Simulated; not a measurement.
# GaSb: energy landscapes, part 3 of 3

Aim: for GaSb, disturb the structure and relax it again and break the symmetry and see whether a relaxation comes back.

DFT PBE, scalar-relativistic, plane waves, PAW. Earlier steps stand in the parts before.

**9. Relaxing from there**

The COD entry's cell or inner coordinates are ideal or old and differ from later refinements, so a difference from it is no clean test against experiment.

Input file input.yaml:

```yaml
crystal:
  lattice:
    - [0.0, 3.1069206315, 3.1069206315]
    - [3.1069206315, 0.0, 3.1069206315]
    - [3.1069206315, 3.1069206315, 0.0]
  atoms:
    - { symbol: Ga, position: [-0.0072488487, -0.0481802629, -0.0122883574] }
    - { symbol: Sb, position: [0.7572488487, 0.7981802629, 0.7622883574] }
basis:
  ecutwfc: 420
kpoints:
  mp_grid: { grid: [10, 10, 10] }
hamiltonian:
  xc: pbe
scf:
  occupations: { method: gaussian, width: 0.15 }
output:
  forces: true
  stress: true
  eigenvalues: true
relax:
  adjacent_minimum: "off"
  f_tol: 0.01
  max_steps: 80
  cell: { stress_tol: 0.1 }
```

Command:

```
dft run input.yaml --threads 2 --pin off --max-ram 5120MiB --backend cpu --events-out ev --progress --plain --runs-dir out
```

Log:

```text
Warning: RAYON_NUM_THREADS=2 ignored (pool sized by the plan → 2); use --threads N
Engine: dft, x86_64-unknown-linux-gnu
Pseudopotentials: kind: paw
Pseudopotential: Ga, paw, valence charge 13, recommended cutoff 420 eV (normal), Ga.paw
Pseudopotential: Sb, paw, valence charge 15, recommended cutoff 420 eV (normal), Sb.paw
Functional definition: PBE
  parameter kappa = 0.804
  parameter beta = 0.06672455060314922
  exchange = pbe_x(kappa = kappa, mu = beta*pi^2/3)
  correlation = pbe_c(beta = beta)
Crystal: 2 atoms, lattice volume = 59.982 Å³
Basis set: ecut = 420 eV, 1211 PW (Γ), exchange–correlation on 60×60×60 points (8 copies of the dense FFT grid, shifted against one another)
Bands: 18, of which v1, the nominal top of the filled ones, is band 14 counted from 1 (13 counted from 0)
Symmetry: 1 space group operations
Space group: P1 (ITA 1), of the structure as read, at distance tolerance 3.9e-5 Å
k-points: 504 of 1000 (time reversal used)
Non-local potential: Ga, projectors of the file, l = 0: 2, l = 1: 2, l = 2: 3, l = 3: 1
Non-local potential: Sb, projectors of the file, l = 0: 2, l = 1: 2, l = 2: 2, l = 3: 2
PAW form: soft (Blöchl's): semilocal exchange-correlation on the pseudo side does not see the compensation charge
PAW one-centre angular grid: Ga, 590 points (default); XC on 64 Gauss nodes
PAW one-centre angular grid: Sb, 590 points (default); XC on 64 Gauss nodes
Initial density: superposition of atomic densities (neutral atoms: chi_scale 0, normalization atom), corrected by the library's trained network
Initial wavefunctions: pseudopotential atomic-orbital guess
Functional: x = pbe(κ = 0.804, μ = 0.2195149727645171), c = pbe(β = 0.06672455060314922)
SCF iter   1: F=—  HF=-10266.496399 eV  |F-HF|=—  |Δ(HF+E_count)|=         —  Δρ=1.29e-3  dr2=1.12e-3  ethr=1.77e-3  ⟨swp⟩=5.6  Hψ=44848  notcnv=0
preconditioner: auto → Kerker (q_TF=auto, 2.403 Å⁻¹)  [metal: Δε(μ)=0.011 eV  Ē_g=14.599 eV  σ=0.150 eV  W_gap=0.04  n_scr=14 (ndim 8)  ℏωp=20.3 eV  f_vac=0.080  D(μ)=0.35/eV (n_scr^D=0)]
SCF iter   2: F=—  HF=-10266.496062 eV  |F-HF|=—  |Δ(HF+E_count)|=   3.37e-4  Δρ=7.44e-4  dr2=4.61e-4  ethr=4.01e-6  ⟨swp⟩=3.0  Hψ=22315  notcnv=0
SCF iter   3: F=—  HF=-10266.496164 eV  |F-HF|=—  |Δ(HF+E_count)|=   1.03e-4  Δρ=2.32e-4  dr2=6.59e-5  ethr=1.64e-6  ⟨swp⟩=2.0  Hψ=11098  notcnv=0
SCF iter   4: F=—  HF=-10266.496178 eV  |F-HF|=—  |Δ(HF+E_count)|=   1.37e-5  Δρ=1.22e-4  dr2=1.33e-5  ethr=2.35e-7  ⟨swp⟩=2.8  Hψ=15444  notcnv=0
SCF iter   5: F=—  HF=-10266.496190 eV  |F-HF|=—  |Δ(HF+E_count)|=   1.21e-5  Δρ=8.34e-5  dr2=4.80e-6  ethr=4.76e-8  ⟨swp⟩=2.0  Hψ=13615  notcnv=0
SCF iter   6: F=—  HF=-10266.496190 eV  |F-HF|=—  |Δ(HF+E_count)|=   1.06e-7  Δρ=2.60e-5  dr2=5.26e-7  ethr=1.72e-8  ⟨swp⟩=2.0  Hψ=13618  notcnv=0
SCF iter   7: F=—  HF=-10266.496191 eV  |F-HF|=—  |Δ(HF+E_count)|=   1.09e-6  Δρ=1.25e-5  dr2=1.03e-7  ethr=1.88e-9  ⟨swp⟩=2.0  Hψ=12598  notcnv=0
SCF iter   8: F=-10266.496192 eV  HF=-10266.496192 eV  |F-HF|=6.71e-9  |Δ(HF+E_count)|=   1.72e-7  Δρ=2.83e-6  dr2=8.71e-9  ethr=3.57e-10  ⟨swp⟩=6.0  Hψ=40206  notcnv=0
SCF 1 converged in 8 iterations: F = -10266.496192 eV  dr2 = 8.71e-9
relax step   1: F+E_penalty+E_count = -10266.49619156 eV  Δ(F+E_penalty+E_count) = +0.000e0 eV  max|allowed force component| = 3.841e0 eV/Å  Δτ_max = 0.0000 Å  P = +7.311 GPa  Ω = 59.982 Å³  (8 SCF iters, dr2 threshold 1.00e-7 eV, accepted)
Crystal: 2 atoms, lattice volume = 58.116 Å³
Basis set: ecut = 420 eV, 1135 PW (Γ), exchange–correlation on 60×60×60 points (8 copies of the dense FFT grid, shifted against one another)
Initial density: handed on by an earlier stage of this run
Initial wavefunctions: those handed on with the density
iter 1 solved again at ethr=2.19e-4 eV; its pass at ethr=3.10e-3 eV (dr2=6.14e-2 eV) is discarded
SCF iter   1: F=—  HF=-10267.756458 eV  |F-HF|=—  |Δ(HF+E_count)|=         —  Δρ=1.51e-2  dr2=6.19e-2  ethr=2.19e-4  ⟨swp⟩=1.0  Hψ=61953  notcnv=0
preconditioner: auto → none  [insulator: Δε(μ)=0.193 eV  Ē_g=14.710 eV  σ=0.150 eV  W_gap=0.53  n_scr=14 (ndim 8)  ℏωp=20.7 eV  f_vac=0.071  D(μ)=0.09/eV (n_scr^D=0)  ε∞_Penn≈3.0]
SCF iter   2: F=—  HF=-10267.745224 eV  |F-HF|=—  |Δ(HF+E_count)|=   1.12e-2  Δρ=6.13e-3  dr2=7.66e-3  ethr=2.19e-4  ⟨swp⟩=2.0  Hψ=15597  notcnv=0
SCF iter   3: F=—  HF=-10267.745750 eV  |F-HF|=—  |Δ(HF+E_count)|=   5.25e-4  Δρ=2.40e-3  dr2=1.68e-3  ethr=2.74e-5  ⟨swp⟩=2.0  Hψ=13055  notcnv=0
SCF iter   4: F=—  HF=-10267.745411 eV  |F-HF|=—  |Δ(HF+E_count)|=   3.39e-4  Δρ=4.78e-4  dr2=6.13e-5  ethr=5.99e-6  ⟨swp⟩=2.0  Hψ=13597  notcnv=0
SCF iter   5: F=—  HF=-10267.745442 eV  |F-HF|=—  |Δ(HF+E_count)|=   3.05e-5  Δρ=1.16e-4  dr2=3.92e-6  ethr=2.19e-7  ⟨swp⟩=2.4  Hψ=16325  notcnv=0
SCF iter   6: F=—  HF=-10267.745445 eV  |F-HF|=—  |Δ(HF+E_count)|=   3.24e-6  Δρ=3.00e-5  dr2=2.68e-7  ethr=1.40e-8  ⟨swp⟩=2.0  Hψ=14657  notcnv=0
SCF iter   7: F=-10267.745445 eV  HF=-10267.745445 eV  |F-HF|=1.14e-9  |Δ(HF+E_count)|=   1.11e-7  Δρ=3.26e-6  dr2=5.88e-9  ethr=7.14e-10  ⟨swp⟩=6.0  Hψ=42148  notcnv=0
SCF 2 converged in 7 iterations: F = -10267.745445 eV  dr2 = 5.88e-9
relax step   2: F+E_penalty+E_count = -10267.74544490 eV  Δ(F+E_penalty+E_count) = -1.249e0 eV  max|allowed force component| = 8.217e-1 eV/Å  Δτ_max = 0.1946 Å  P = +2.027 GPa  Ω = 58.116 Å³  energy of the carried Pulay correction = +4.112e-4 eV  (7 SCF iters, dr2 threshold 2.00e-7 eV, accepted)
Crystal: 2 atoms, lattice volume = 59.324 Å³
Basis set: ecut = 420 eV, 1183 PW (Γ), exchange–correlation on 60×60×60 points (8 copies of the dense FFT grid, shifted against one another)
iter 1 solved again at ethr=2.44e-5 eV; its pass at ethr=3.10e-3 eV (dr2=6.83e-3 eV) is discarded
SCF iter   1: F=—  HF=-10267.838142 eV  |F-HF|=—  |Δ(HF+E_count)|=         —  Δρ=5.67e-3  dr2=6.87e-3  ethr=2.44e-5  ⟨swp⟩=1.3  Hψ=61053  notcnv=0
preconditioner: auto → none  [insulator: Δε(μ)=0.286 eV  Ē_g=14.437 eV  σ=0.150 eV  W_gap=0.68  n_scr=14 (ndim 8)  ℏωp=20.5 eV  f_vac=0.096  D(μ)=0.04/eV (n_scr^D=0)  ε∞_Penn≈3.0]
SCF iter   2: F=—  HF=-10267.837459 eV  |F-HF|=—  |Δ(HF+E_count)|=   6.83e-4  Δρ=2.49e-3  dr2=1.29e-3  ethr=2.44e-5  ⟨swp⟩=2.0  Hψ=13411  notcnv=0
SCF iter   3: F=—  HF=-10267.837655 eV  |F-HF|=—  |Δ(HF+E_count)|=   1.96e-4  Δρ=3.74e-4  dr2=6.70e-5  ethr=4.60e-6  ⟨swp⟩=2.0  Hψ=12108  notcnv=0
SCF iter   4: F=—  HF=-10267.837638 eV  |F-HF|=—  |Δ(HF+E_count)|=   1.69e-5  Δρ=1.35e-4  dr2=7.99e-6  ethr=2.39e-7  ⟨swp⟩=2.0  Hψ=13609  notcnv=0
SCF iter   5: F=—  HF=-10267.837637 eV  |F-HF|=—  |Δ(HF+E_count)|=   1.24e-6  Δρ=4.12e-5  dr2=6.19e-7  ethr=2.85e-8  ⟨swp⟩=2.0  Hψ=13609  notcnv=0
SCF iter   6: F=-10267.837637 eV  HF=-10267.837637 eV  |F-HF|=3.40e-9  |Δ(HF+E_count)|=   3.18e-7  Δρ=1.03e-5  dr2=4.11e-8  ethr=7.14e-10  ⟨swp⟩=6.1  Hψ=43961  notcnv=0
SCF 3 converged in 6 iterations: F = -10267.837637 eV  dr2 = 4.11e-8
relax step   3: F+E_penalty+E_count = -10267.83763735 eV  Δ(F+E_penalty+E_count) = -9.219e-2 eV  max|allowed force component| = 4.184e-3 eV/Å  Δτ_max = 0.0719 Å  P = +0.511 GPa  Ω = 59.324 Å³  energy of the carried Pulay correction = +1.436e-4 eV  (6 SCF iters, dr2 threshold 2.00e-7 eV, accepted)
Crystal: 2 atoms, lattice volume = 60.065 Å³
iter 1 solved again at ethr=5.06e-7 eV; its pass at ethr=3.10e-3 eV (dr2=1.42e-4 eV) is discarded
SCF iter   1: F=—  HF=-10267.838788 eV  |F-HF|=—  |Δ(HF+E_count)|=         —  Δρ=4.75e-4  dr2=1.44e-4  ethr=5.06e-7  ⟨swp⟩=2.0  Hψ=60249  notcnv=0
preconditioner: auto → none  [insulator: Δε(μ)=0.309 eV  Ē_g=14.368 eV  σ=0.150 eV  W_gap=0.74  n_scr=14 (ndim 8)  ℏωp=20.3 eV  f_vac=0.099  D(μ)=0.04/eV (n_scr^D=0)  ε∞_Penn≈3.0]
SCF iter   2: F=—  HF=-10267.838783 eV  |F-HF|=—  |Δ(HF+E_count)|=   5.05e-6  Δρ=2.26e-4  dr2=2.59e-5  ethr=5.06e-7  ⟨swp⟩=1.7  Hψ=9527  notcnv=0
SCF iter   3: F=—  HF=-10267.838791 eV  |F-HF|=—  |Δ(HF+E_count)|=   7.77e-6  Δρ=4.99e-5  dr2=1.60e-6  ethr=9.24e-8  ⟨swp⟩=3.0  Hψ=13644  notcnv=0
SCF iter   4: F=—  HF=-10267.838791 eV  |F-HF|=—  |Δ(HF+E_count)|=   1.93e-7  Δρ=1.94e-5  dr2=2.05e-7  ethr=7.14e-10  ⟨swp⟩=7.8  Hψ=49872  notcnv=0
SCF iter   5: F=-10267.838791 eV  HF=-10267.838791 eV  |F-HF|=1.58e-8  |Δ(HF+E_count)|=   2.90e-8  Δρ=5.58e-6  dr2=1.30e-8  ethr=7.14e-10  ⟨swp⟩=5.9  Hψ=39317  notcnv=0
SCF 4 converged in 5 iterations: F = -10267.838791 eV  dr2 = 1.30e-8
relax step   4: F+E_penalty+E_count = -10267.83879100 eV  Δ(F+E_penalty+E_count) = -1.154e-3 eV  max|allowed force component| = 8.243e-4 eV/Å  Δτ_max = 0.0028 Å  P = -0.057 GPa  Ω = 60.065 Å³  energy of the carried Pulay correction = -1.796e-5 eV  (5 SCF iters, dr2 threshold 2.00e-7 eV, accepted)
Initial wavefunctions: pseudopotential atomic-orbital guess (no wavefunctions were taken with the density)
iter 1 solved again at ethr=3.03e-7 eV; its pass at ethr=3.10e-3 eV (dr2=8.49e-5 eV) is discarded
SCF iter   1: F=—  HF=-10267.838808 eV  |F-HF|=—  |Δ(HF+E_count)|=         —  Δρ=6.41e-6  dr2=1.36e-8  ethr=3.03e-7  ⟨swp⟩=3.0  Hψ=67401  notcnv=0
eigensolver tolerance schedule: the retry pair's looser diagonalisation over-reported the residual by 6260.53 of it (diagonalisation noise at 1.58 of the residual, at the tolerance the schedule requests for it); recorded, not acted on — ethr = c·dr2/N_el stays at c = 1.0e-1
preconditioner: auto → none  [insulator: Δε(μ)=0.306 eV  Ē_g=14.370 eV  σ=0.150 eV  W_gap=0.74  n_scr=14 (ndim 8)  ℏωp=20.3 eV  f_vac=0.096  D(μ)=0.04/eV (n_scr^D=0)  ε∞_Penn≈3.0]
SCF iter   2: F=—  HF=-10267.838808 eV  |F-HF|=—  |Δ(HF+E_count)|=   2.25e-7  Δρ=3.35e-6  dr2=6.47e-9  ethr=4.84e-11  ⟨swp⟩=3.0  Hψ=18960  notcnv=0
SCF iter   3: F=—  HF=-10267.838808 eV  |F-HF|=—  |Δ(HF+E_count)|=   4.39e-9  Δρ=1.42e-6  dr2=1.34e-9  ethr=2.31e-11  ⟨swp⟩=2.0  Hψ=13614  notcnv=0
SCF iter   4: F=-10267.838808 eV  HF=-10267.838808 eV  |F-HF|=6.18e-11  |Δ(HF+E_count)|=   1.74e-9  Δρ=3.07e-7  dr2=7.30e-11  ethr=1.00e-12  ⟨swp⟩=4.0  Hψ=40095  notcnv=0
SCF 5 converged in 4 iterations: F = -10267.838808 eV  dr2 = 7.30e-11
relax step   5: F+E_penalty+E_count = -10267.83880782 eV  Δ(F+E_penalty+E_count) = -1.682e-5 eV  max|allowed force component| = 8.198e-4 eV/Å  Δτ_max = 0.0000 Å  P = -0.059 GPa  Ω = 60.065 Å³  stress off target by 7.81e-2 GPa  SCF on the basis re-selected at this cell (its energy is not comparable with the rows above)  (4 SCF iters)
basis re-selected at this cell: Δ(F+E_penalty+E_count) = -1.682e-5 eV, ΔP = -0.002 GPa vs the last step (what re-selecting the basis moved, of the pressure what is left beyond the Pulay correction that the steps carried, after the strain that the cell walked since its last selection, with what the two solves' SCF thresholds leave and, on support functions, any second-order correction that the steps lacked; it is no measure of the basis error at this ecutwfc). This SCF's stress stands 7.81e-2 GPa from its target on what of the cell is left free (relax.cell.stress_tol is 1.00e-1 GPa) and its largest allowed force component is 8.20e-4 eV/Å (relax.f_tol is 1.00e-2 eV/Å): within both
SCF converged after 4 iterations
Free energy (F): -10267.838808 eV
Harris-Foulkes:  -10267.838808 eV  (|F-HF|=6.18e-11)
Internal energy: -10267.838381 eV  (E = F + TS)
E sigma→0 (E₀):  -10267.838595 eV
Entropy (-TS):   -0.000426 eV (-0.213 meV/atom)
Fermi energy:    7.173741 eV
--- Per-component energies (eV) ---
  E_band       = -275.285296
  E_kinetic    = 321.956400
  E_local      = -3977.649509  (includes V_loc(G=0)·N_el)
  E_nonlocal   = 786.978465
  E_hartree    = 1826.714194
  E_xc         = -206.834750
  E_vxc        = -153.288373  (∫ρ·V_xc dr)
  E_paw        = -6564.679087  (= ΣΔE_a)
  E_vpaw       = -906.710748  (= ΣTr[D̂ρ^β])
  E_aug_tail   = -0.000120  (compensation charges beyond the density's cutoff)
  E_ewald      = -2454.323974
  E_smearing   = -0.000426  (= −TS)
  E_closure    = 0.000000  (closes the sum)
  Σ components = -10267.838808   (vs F -10267.838808, Δ=0.00e0)
--- Forces (eV/Å), atoms counted from 1 ---
  atom   1  Ga     0.00052699    -0.00081982    -0.00046232
  atom   2  Sb    -0.00052691     0.00081976     0.00046235
  max |Σ_I F_I| component: 7.88e-8 eV/Å
--- Stress (GPa, compression-positive) ---
       -0.066220      -0.015392      -0.001092
       -0.015392      -0.046301      -0.010766
       -0.001092      -0.010766      -0.065355
  P = ⅓ Tr σ = -0.0593 GPa (-0.593 kbar)
--- Band table (eV; the first three rows and the last of 504) ---
  k-point 0: bands = ["-21.5931", "-21.5931", "-21.5931", "-21.5774", "-21.5774", "-7.8152", "-7.8152", "-7.8151", "-7.7728", "-7.7728", "-4.0550", "6.7989", "7.0974", "7.0976", "7.1017", "9.8949", "9.8979", "9.8992"]
  k-point 1: bands = ["-21.5930", "-21.5929", "-21.5928", "-21.5773", "-21.5773", "-7.8174", "-7.8142", "-7.8141", "-7.7730", "-7.7729", "-3.9583", "5.4395", "6.9404", "6.9434", "7.8918", "10.1156", "10.1189", "10.2288"]
  k-point 2: bands = ["-21.5929", "-21.5923", "-21.5922", "-21.5772", "-21.5772", "-7.8233", "-7.8115", "-7.8115", "-7.7732", "-7.7731", "-3.6773", "3.8836", "6.6127", "6.6156", "7.9153", "10.5478", "10.5506", "11.3699"]
  k-point 503: bands = ["-21.5925", "-21.5909", "-21.5909", "-21.5767", "-21.5766", "-7.8384", "-7.8058", "-7.8057", "-7.7728", "-7.7727", "-2.5525", "0.9699", "6.0213", "6.0262", "7.4137", "10.8592", "10.8619", "13.6065"]
--- Relaxed structure (4 steps of the walk, 4 accepted, 1 SCFs on fresh bases) ---
  F+E_penalty+E_count = -10267.83880782 eV   max|allowed force component| = 8.198e-4 eV/Å   (the final SCF, on the basis selected at the relaxed cell)
  cell:  # Å, volume = 60.0648 Å³
    - [0.0005838144514969088, 3.107889920652854, 3.1093225452059827]
    - [3.1088371766005416, 0.0011338636342542946, 3.1087724960232253]
    - [3.1094891097978943, 3.1079918046674493, 0.00048193043690158765]
  atoms:
    - { symbol: Ga, position: [1.7577209880068967e-5, -6.184929834524574e-5, 4.13581654670992e-6] }
    - { symbol: Sb, position: [0.7499824227901196, 0.7500618492983452, 0.749995864183453] }
```

Wall time 1.9 min (2 threads of Intel Xeon Platinum 8488C (Sapphire Rapids), shared host); peak memory 0.9 GiB.

Step by step:

```csv
step,energy from step 1 (eV/cell),largest force component (eV/Å),pressure (GPa),volume (Å³)
1,0.0000,3.8414,7.31,59.98
2,-1.2493,0.8217,2.03,58.12
3,-1.3414,0.0042,0.51,59.32
4,-1.3426,0.0008,-0.06,60.06
5,-1.3426,0.0008,-0.06,60.06
```

Step 1 is the start. Step 5 repeats the geometry before it on a plane-wave basis chosen anew for that cell, so its energy need not be comparable with the rows above.

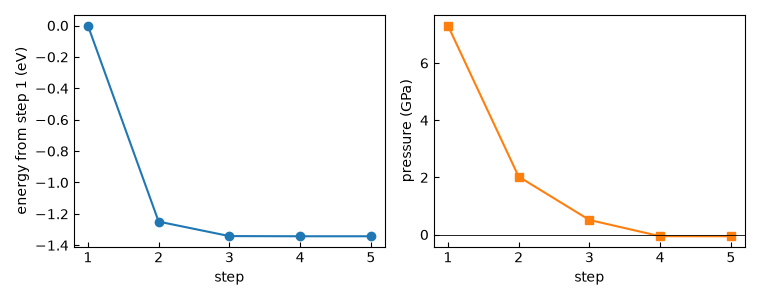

Energy and pressure along the relaxation.

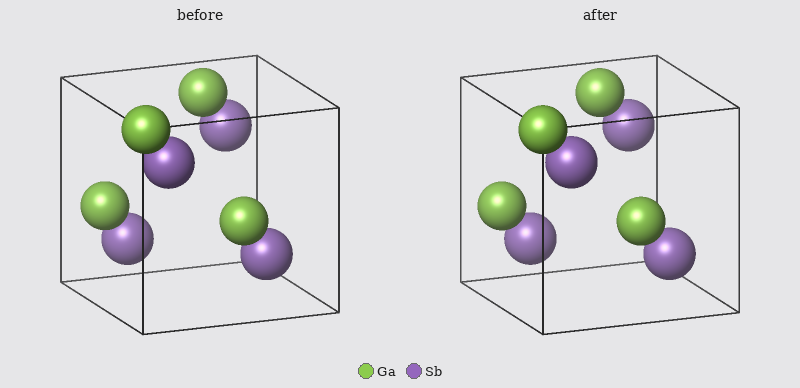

The structure before (left) and after (right) the relaxation, drawn at the same scale.

|  | before | after | change |
| --- | --- | --- | --- |
| a (Å) | 4.394 | 4.396 | +0.1 % |
| b (Å) | 4.394 | 4.397 | +0.1 % |
| c (Å) | 4.394 | 4.396 | +0.1 % |
| α (°) | 60.00 | 59.97 | 0.0 % |
| γ (°) | 60.00 | 59.97 | 0.0 % |
| volume (Å³/atom) | 29.99 | 30.03 | +0.1 % |
| shortest distance (Å) | 2.213 | 2.692 | +21.6 % |
| space group (0.01 Å) | P1 | F-43m | changed |

**10. What came out**

This closing draws on all 3 parts. Changes of volume or cell count from the first structure of part 1.

| quantity | value |
| --- | --- |
| cost of the disturbance (test of stability by relaxation, step 3) | 36.2 meV/atom |
| end of the relaxation, from the reference (test of stability by relaxation, step 3) | +0.0 meV/atom |
| final space group (test of stability by relaxation, step 3) | F-43m (tolerance 0.05 Å; reference F-43m) |
| volume change (test of stability by relaxation, step 3) | -0.06 % |
| cost of the disturbance (symmetry broken, then relaxed, step 7) | 671.3 meV/atom |
| end of the relaxation, from the reference (symmetry broken, then relaxed, step 7) | +0.0 meV/atom |
| final space group (symmetry broken, then relaxed, step 7) | F-43m (tolerance 0.05 Å; reference F-43m) |
| volume change (symmetry broken, then relaxed, step 7) | +0.14 % |
| step 5, run with mp_grid.shift [0.5, 0.5, 0.5] (against step 4) | -0.3 meV/atom; the mesh shows a spacing of 0.11 eV at the Fermi level, which on a coarse mesh need not be a gap |

**Reading.** Test of stability by relaxation, step 3: the relaxation returns to the undisturbed structure, within 1.5 meV/atom: a sign of a true local minimum against this disturbance. Symmetry broken, then relaxed, step 7: it comes back to the reference (within 1.5 meV/atom), so the structure resists this disturbance. The runs treat Sb without spin-orbit coupling.
